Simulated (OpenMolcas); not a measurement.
# Mn⁴⁺: multiconfigurational calculation

- system: Mn⁴⁺, among 5 point charges of −2.5 e at 1.92 Å, trigonal bipyramid (D3h), axial distortion 0.88, whose field is part of the energies.
- method: state-averaged CASSCF, active space 3 electrons in the shell 3d, basis ANO-RCC-VDZP, DKH2 scalar Hamiltonian, spin-orbit coupling by RASSI with atomic mean-field integrals (OpenMolcas)

## The input
```
&GATEWAY
Coord
1

Mn 0.0 0.0 0.0
Basis=ANO-RCC-VDZP
Group=NoSym
NoMove
AngMom=0.0 0.0 0.0
AMFI
XField
5 Angstrom 0
1.920000 0.000000 0.000000 -2.500000
-0.960000 1.662769 0.000000 -2.500000
-0.960000 -1.662769 0.000000 -2.500000
0.000000 0.000000 1.689600 -2.500000
0.000000 0.000000 -1.689600 -2.500000
&SEWARD
&RASSCF
FileOrb=start.orb
Symmetry=1
Spin=4
nActEl=3 0 0
Inactive=9
Ras2=5
CIRoot=10 10 1
SDav=10
CIMx=300
Iter=120 100
PrWF=0.3
OrbListing=Nothing
MaxOrb=0
>>> COPY $Project.JobIph JOB001
&RASSCF
FileOrb=start.orb
Symmetry=1
Spin=2
nActEl=3 0 0
Inactive=9
Ras2=5
CIRoot=40 40 1
SDav=40
CIMx=300
Iter=120 100
PrWF=0.3
OrbListing=Nothing
MaxOrb=0
>>> COPY $Project.JobIph JOB002
&RASSI
NrOfJobIphs=2 10 40
1 2 3 4 5 6 7 8 9 10
1 2 3 4 5 6 7 8 9 10 11 12 13 14 15 16 17 18 19 20 21 22 23 24 25 26 27
28 29 30 31 32 33 34 35 36 37 38 39 40
IphNames
JOB001
JOB002
EJob
SpinOrbit
DIPRint=1.0
SOCoupling=1000.0
Subsets=2
Property=9
'ANGMOM' 1 'ANGMOM' 2 'ANGMOM' 3 'MLTPL  1' 1 'MLTPL  1' 2 'MLTPL  1' 3
'AMFI' 1 'AMFI' 2 'AMFI' 3
SOProperty=3
'ANGMOM' 1 'ANGMOM' 2 'ANGMOM' 3
```

The file start.orb holds starting orbitals from an earlier step. A driver script formed the levels outside the program, from RASSI's spin-orbit matrix and the active-space energies, averaged over the components of each term or state.

Run as:
```bash
OMP_NUM_THREADS=1 MOLCAS_MEM=1689 MOLCAS_PROJECT=a pymolcas a.inp > a.log  # once for each step of the input, in one work folder
```

## The program's output (extracts)
```
--- SEWARD ---
Basis set label: MN.ANO-RCC...5S4P2D1F.

      Electronic valence basis set:
      ------------------
      Associated Effective Charge  25.000000 au
      Associated Actual Charge     25.000000 au
      Nuclear Model: Point charge

      Shell  nPrim  nBasis  Cartesian Spherical Contaminant
         s      21       5        X
         p      15       4        X
         d      10       2                 X
         f       6       1                 X
                  Relativistic Douglas-Kroll-Hess integrals:
                    - DKH order of Hamiltonian: 2
                    - DKH order of Properties : 0
                  Atomic mean-field integrals
--- RASSCF ---
Wave function specifications:
      -----------------------------

      Number of closed shell electrons          18
      Number of electrons in active shells       3
      Max number of holes in RAS1 space          0
      Max nr of electrons in RAS3 space          0
      Number of inactive orbitals                9
      Number of active orbitals                  5
      Number of secondary orbitals              20
      Spin quantum number                      1.5
      State symmetry                             1
Orbital specifications:
      -----------------------

      Symmetry species                           1
                                                 a
      Frozen orbitals                            0
      Inactive orbitals                          9
      Active orbitals                            5
      RAS1 orbitals                              0
      RAS2 orbitals                              5
      RAS3 orbitals                              0
      Secondary orbitals                        20
      Deleted orbitals                           0
      Number of basis functions                 34
      Number of CSFs                            10
      Number of root(s) required                10
      Iter CI   SX   CI       RASSCF       Energy    max ROT     max BLB   max BLB  Level Ln srch  Step   QN
          iter iter root      energy       change     param      element    value   shift minimum  type update
 Nr of preliminary CI iterations:   1
      Total energies have been shifted. Add                -1000.00 au
        1   1    8    0  -167.65973670    0.00E+00  -2.54E-01*   9  22 1 -6.28E-01*  0.00   0.00    SX    NO
        2   1    8    0  -168.04901681   -3.89E-01* -3.84E-02    8  21 1  2.13E-01*  0.27   0.00    SX    NO
        3   1    8    0  -168.06396866   -1.50E-02* -1.71E-02    9  22 1 -3.24E-02*  0.19   0.00    SX    NO
        4   1    8    0  -168.06502476   -1.06E-03* -5.06E-03    8  21 1  1.46E-02*  0.21   0.00    SX    NO
        5   1    7    0  -168.06514193   -1.17E-04* -1.32E-03    9  22 1 -4.32E-03*  0.21   0.75    QN   YES
        6   1    6    0  -168.06515629   -1.44E-05* -7.45E-05    7  14 1  1.47E-04*  0.21   1.01    QN   YES
        7   1    5    0  -168.06515631   -1.93E-08* -5.27E-05    7  14 1  5.09E-05   0.21   1.17    QN   YES
        8   1    4    0  -168.06515632   -2.46E-09  -2.18E-05   12  16 1 -7.41E-06   0.21   0.77    QN   YES
      Convergence after  8 iterations
        9   1    4    0  -168.06515632   -3.65E-10  -2.18E-05    7  20 1 -2.19E-06   0.21   0.77    QN   YES
      Natural orbitals and occupation numbers for root  1
      sym 1:   1.000000   1.000000  -0.000000   1.000000   0.000000
      Natural orbitals and occupation numbers for root  2
      sym 1:   0.000000   1.000000   0.000000   1.000000   1.000000
      Natural orbitals and occupation numbers for root  3
      sym 1:   0.843585   0.156415   0.156415   0.843585   1.000000
::    RASSCF root number  1 Total energy:  -1168.10750407
::    RASSCF root number  2 Total energy:  -1168.10750406
::    RASSCF root number  3 Total energy:  -1168.10493178
::    RASSCF root number  4 Total energy:  -1168.10493178
::    RASSCF root number  5 Total energy:  -1168.09109848
::    RASSCF root number  6 Total energy:  -1168.07491792
::    RASSCF root number  7 Total energy:  -1168.07489936
::    RASSCF root number  8 Total energy:  -1168.00861086
::    RASSCF root number  9 Total energy:  -1168.00861086
::    RASSCF root number 10 Total energy:  -1167.96855399
--- RASSCF ---
Wave function specifications:
      -----------------------------

      Number of closed shell electrons          18
      Number of electrons in active shells       3
      Max number of holes in RAS1 space          0
      Max nr of electrons in RAS3 space          0
      Number of inactive orbitals                9
      Number of active orbitals                  5
      Number of secondary orbitals              20
      Spin quantum number                      0.5
      State symmetry                             1
Orbital specifications:
      -----------------------

      Symmetry species                           1
                                                 a
      Frozen orbitals                            0
      Inactive orbitals                          9
      Active orbitals                            5
      RAS1 orbitals                              0
      RAS2 orbitals                              5
      RAS3 orbitals                              0
      Secondary orbitals                        20
      Deleted orbitals                           0
      Number of basis functions                 34
      Number of CSFs                            40
      Number of root(s) required                40
      Iter CI   SX   CI       RASSCF       Energy    max ROT     max BLB   max BLB  Level Ln srch  Step   QN
          iter iter root      energy       change     param      element    value   shift minimum  type update
 Nr of preliminary CI iterations:   1
      Total energies have been shifted. Add                -1000.00 au
        1   1    8    0  -167.93205166    0.00E+00  -1.46E-02   10  23 1 -1.22E-02*  0.19   0.00    SX    NO
        2   1    7    0  -167.93281653   -7.65E-04*  2.66E-03    9  22 1 -1.13E-02*  0.17   0.00    SX    NO
        3   1    7    0  -167.93286656   -5.00E-05*  1.24E-03    7  21 1  2.39E-03*  0.18   0.00    SX    NO
        4   1    7    0  -167.93287187   -5.31E-06*  3.82E-04    9  22 1 -1.03E-03*  0.18   0.00    SX    NO
        5   1    6    0  -167.93287249   -6.17E-07*  1.03E-04    9  22 1  3.27E-04*  0.18   0.74    QN   YES
        6   1    3    0  -167.93287257   -8.34E-08* -1.33E-06    7  10 1  5.15E-06   0.18   1.00    QN   YES
        7   1    2    0  -167.93287257   -2.61E-11  -5.56E-07    7  10 1  1.57E-06   0.18   2.50    QN   YES
      Convergence after  7 iterations
        8   1    2    0  -167.93287257   -2.50E-12  -5.56E-07    9  22 1  1.20E-07   0.18   2.50    QN   YES
      Natural orbitals and occupation numbers for root  1
      sym 1:   0.716522   0.718526   0.282435   0.641144   0.641373
      Natural orbitals and occupation numbers for root  2
      sym 1:   0.641159   0.716522   0.282435   0.718526   0.641358
      Natural orbitals and occupation numbers for root  3
      sym 1:   1.094063   0.792763   0.109312   0.790089   0.213772
::    RASSCF root number  1 Total energy:  -1168.01261902
::    RASSCF root number  2 Total energy:  -1168.01261902
::    RASSCF root number  3 Total energy:  -1168.01037586
::    RASSCF root number  4 Total energy:  -1168.01037585
::    RASSCF root number  5 Total energy:  -1168.00911873
::    RASSCF root number  6 Total energy:  -1168.00903703
::    RASSCF root number  7 Total energy:  -1168.00712908
::    RASSCF root number  8 Total energy:  -1168.00712908
::    RASSCF root number  9 Total energy:  -1168.00484909
::    RASSCF root number 10 Total energy:  -1168.00484909
::    RASSCF root number 11 Total energy:  -1167.99893269
::    RASSCF root number 12 Total energy:  -1167.98890846
::    RASSCF root number 13 Total energy:  -1167.98890846
::    RASSCF root number 14 Total energy:  -1167.98412807
::    RASSCF root number 15 Total energy:  -1167.97844351
::    RASSCF root number 16 Total energy:  -1167.97844351
::    RASSCF root number 17 Total energy:  -1167.97197350
::    RASSCF root number 18 Total energy:  -1167.97197350
::    RASSCF root number 19 Total energy:  -1167.96883139
::    RASSCF root number 20 Total energy:  -1167.95910576
::    RASSCF root number 21 Total energy:  -1167.95907405
::    RASSCF root number 22 Total energy:  -1167.95834101
::    RASSCF root number 23 Total energy:  -1167.95834101
::    RASSCF root number 24 Total energy:  -1167.95536507
::    RASSCF root number 25 Total energy:  -1167.94293358
::    RASSCF root number 26 Total energy:  -1167.94293358
::    RASSCF root number 27 Total energy:  -1167.93243141
::    RASSCF root number 28 Total energy:  -1167.93243141
::    RASSCF root number 29 Total energy:  -1167.88426819
::    RASSCF root number 30 Total energy:  -1167.88416705
--- RASSI ---
SPIN-FREE ENERGIES:
  (Shifted by EMIN (a.u.) =      -1168.1075040680)

 SF State       Relative EMIN(au)   Rel lowest level(eV)    D:o, cm**(-1)      L_eff

     1             0.0000000000        0.0000000000              0.0000         3.0
     2             0.0000000030        0.0000000810              0.0007         3.0
     3             0.0025722903        0.0699955848            564.5525         2.9
     4             0.0025722910        0.0699956043            564.5526         2.9
     5             0.0164055859        0.4464187334           3600.6099         3.0
     6             0.0325861479        0.8867142565           7151.8328         3.0
     7             0.0326047084        0.8872193141           7155.9064         3.0
    11             0.0948850459        2.5819536333          20824.8605         4.0
    12             0.0948850459        2.5819536333          20824.8605         4.0
    13             0.0971282113        2.6429932726          21317.1784         4.1
    14             0.0971282140        2.6429933455          21317.1790         4.1
    15             0.0983853394        2.6772014722          21593.0861         4.1
    16             0.0984670397        2.6794246503          21611.0172         4.1
     8             0.0988932059        2.6910212222          21704.5499         1.3
     9             0.0988932079        2.6910212784          21704.5504         1.3
    17             0.1003749859        2.7313425100          22029.7630         5.0
    18             0.1003749859        2.7313425100          22029.7630         5.0
    19             0.1026549804        2.7933843212          22530.1640         3.9
    20             0.1026549804        2.7933843212          22530.1640         3.9
    21             0.1085713779        2.9543776980          23828.6631         3.9
    22             0.1185956088        3.2271509190          26028.7275         2.3
    23             0.1185956088        3.2271509190          26028.7275         2.3
    24             0.1233759988        3.3572319560          27077.9018         1.8
    25             0.1290605539        3.5119165804          28325.5175         5.0
    26             0.1290605539        3.5119165804          28325.5175         5.0
    27             0.1355305675        3.6879746211          29745.5213         3.6
    28             0.1355305687        3.6879746540          29745.5216         3.6
    29             0.1386726748        3.7734757157          30435.1342         2.1
    10             0.1389500767        3.7810242067          30496.0169         1.1
    30             0.1483983038        4.0381235619          32569.6630         4.8
    31             0.1484300229        4.0389866835          32576.6246         4.8
    32             0.1491630584        4.0589335964          32737.5073         3.6
    33             0.1491630590        4.0589336113          32737.5074         3.6
    34             0.1521389943        4.1399129375          33390.6497         4.6
    35             0.1645704841        4.4781910067          36119.0463         3.3
    36             0.1645704855        4.4781910457          36119.0466         3.3
    37             0.1750726569        4.7639696875          38424.0068         3.8
    38             0.1750726582        4.7639697242          38424.0071         3.8
    39             0.2232358829        6.0745578323          48994.6131         3.1
    40             0.2233370136        6.0773097399          49016.8087         3.1
Eigenvalues of complex Hamiltonian:
   -----------------------------------
  (Shifted by EMIN (a.u.) =      -1168.1075040680)

 SO State       Relative EMIN(au)   Rel lowest level(eV)    D:o, cm**(-1)     J-value

     1            -0.0026564839        0.0000000000              0.0000         2.1
     2            -0.0026564839        0.0000000000              0.0000         2.1
     3            -0.0016904889        0.0262860650            212.0114         2.1
     4            -0.0016904889        0.0262860650            212.0114         2.1
     5            -0.0002709491        0.0649137112            523.5644         2.2
     6            -0.0002709491        0.0649137112            523.5644         2.2
     7             0.0012570346        0.1064922639            858.9180         2.7
     8             0.0012570346        0.1064922639            858.9180         2.7
     9             0.0017847889        0.1208531914            974.7467         2.6
    10             0.0017847889        0.1208531914            974.7467         2.6
    11             0.0025560135        0.1418392814           1144.0110         3.4
    12             0.0025560135        0.1418392814           1144.0110         3.4
    13             0.0034451877        0.1660349448           1339.1621         3.6
    14             0.0034451877        0.1660349448           1339.1621         3.6
    15             0.0042319523        0.1874439006           1511.8370         3.5
    16             0.0042319523        0.1874439006           1511.8370         3.5
    17             0.0166048860        0.5241285773           4227.3821         3.4
    18             0.0166048860        0.5241285773           4227.3821         3.4
    19             0.0168663630        0.5312437287           4284.7696         3.8
    20             0.0168663630        0.5312437287           4284.7696         3.8
    21             0.0296829839        0.8800017512           7097.6928         1.8
    22             0.0296829839        0.8800017512           7097.6928         1.8
    23             0.0316641775        0.9339127737           7532.5145         2.2
    24             0.0316641775        0.9339127737           7532.5145         2.2
    25             0.0335430840        0.9850404265           7944.8868         2.2
    26             0.0335430840        0.9850404265           7944.8868         2.2
    27             0.0353303550        1.0336745459           8337.1475         1.7
    28             0.0353303550        1.0336745459           8337.1475         1.7
    29             0.0934677951        2.6156748836          21096.8407         1.6
    30             0.0934677951        2.6156748836          21096.8407         1.6
    31             0.0946104851        2.6467690628          21347.6322         1.8
    32             0.0946104851        2.6467690628          21347.6322         1.8
    33             0.0956163023        2.6741387447          21568.3835         3.2
    34             0.0956163023        2.6741387447          21568.3835         3.2
    35             0.0972230872        2.7178615897          21921.0321         3.4
    36             0.0972230872        2.7178615897          21921.0321         3.4
    37             0.0975180794        2.7258887365          21985.7754         1.4
    38             0.0975180794        2.7258887365          21985.7754         1.4
    39             0.0979798804        2.7384549811          22087.1290         3.1
    40             0.0979798804        2.7384549811          22087.1290         3.1
    41             0.0982112257        2.7447502061          22137.9034         1.8
Weights of the five most important spin-orbit-free states for each spin-orbit state.

 SO State  Total energy (au)           Spin-free states, spin, and weights
 -------------------------------------------------------------------------------------------------------
    1        -0.002656       1 1.5  0.4344    2 1.5  0.4344    3 1.5  0.0642    4 1.5  0.0642    5 1.5  0.0020
    2        -0.002656       1 1.5  0.4344    2 1.5  0.4344    3 1.5  0.0642    4 1.5  0.0642    5 1.5  0.0020
    3        -0.001690       1 1.5  0.4107    2 1.5  0.4107    3 1.5  0.0871    4 1.5  0.0871    5 1.5  0.0020
    4        -0.001690       1 1.5  0.4107    2 1.5  0.4107    3 1.5  0.0871    4 1.5  0.0871    5 1.5  0.0020
    5        -0.000271       2 1.5  0.4154    1 1.5  0.4154    3 1.5  0.0833    4 1.5  0.0833    6 1.5  0.0011
    6        -0.000271       2 1.5  0.4154    1 1.5  0.4154    3 1.5  0.0833    4 1.5  0.0833    6 1.5  0.0011
    7         0.001257       3 1.5  0.4835    4 1.5  0.4835    5 1.5  0.0221    1 1.5  0.0052    2 1.5  0.0052
    8         0.001257       3 1.5  0.4835    4 1.5  0.4835    5 1.5  0.0221    1 1.5  0.0052    2 1.5  0.0052
    9         0.001785       2 1.5  0.4987    1 1.5  0.4987    6 1.5  0.0009    7 1.5  0.0009   15 0.5  0.0003
   10         0.001785       2 1.5  0.4987    1 1.5  0.4987    6 1.5  0.0009    7 1.5  0.0009   15 0.5  0.0003
   11         0.002556       3 1.5  0.4335    4 1.5  0.4335    2 1.5  0.0601    1 1.5  0.0601    5 1.5  0.0124
   12         0.002556       3 1.5  0.4335    4 1.5  0.4335    2 1.5  0.0601    1 1.5  0.0601    5 1.5  0.0124
```

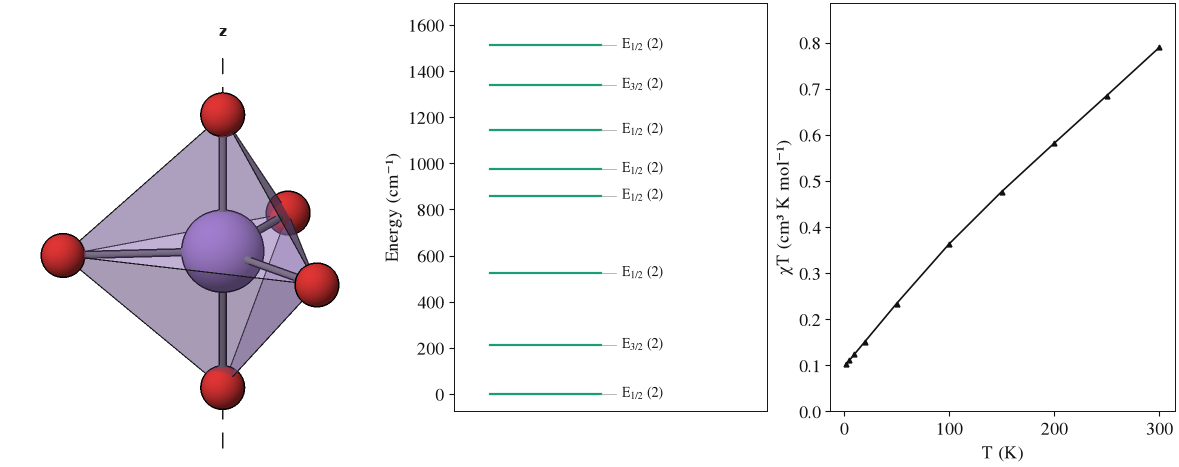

Figure 1. Mn⁴⁺ (3d³) among 5 point charges of −2.5 e at 1.92 Å, arranged as: trigonal bipyramid (D3h), axial distortion 0.88, with its levels and susceptibility. Labels give the representation in O, Td, D4 or D3 as the site allows (double group for half-integer spin) where it could be assigned and, in brackets, the degeneracy; spin-free states, where drawn, share the zero of the spin-orbit levels. Powder susceptibility by Van Vleck's formula. The ground level is E₁/₂, a Kramers doublet, 100 % from states of spin multiplicity 4. Its principal g values are 0.17, 0.17 and 1.74, easy-axis. The next level lies at 212 cm⁻¹ (E₃/₂). χT is 0.102 cm³ K mol⁻¹ at 2 K and 0.789 at 300 K, an effective moment of 2.51 μB.

## Results in brief

```tsv
quantity	value
outcome	converged
energy of the lowest spin-free term	−1168.10750 hartree
energy of the lowest spin-orbit level	−1168.11016 hartree
largest spread among components of a term	0.0 cm⁻¹
hardware	1 thread of Arm Neoverse V1, 24 GiB of memory available, shared host
wall time	10 s
```

## Notes

Without dynamic correlation the splittings between terms come out too large, often by 20 to 50 %. To bear in mind: point charges lack covalency, field too small at true ligand charges.
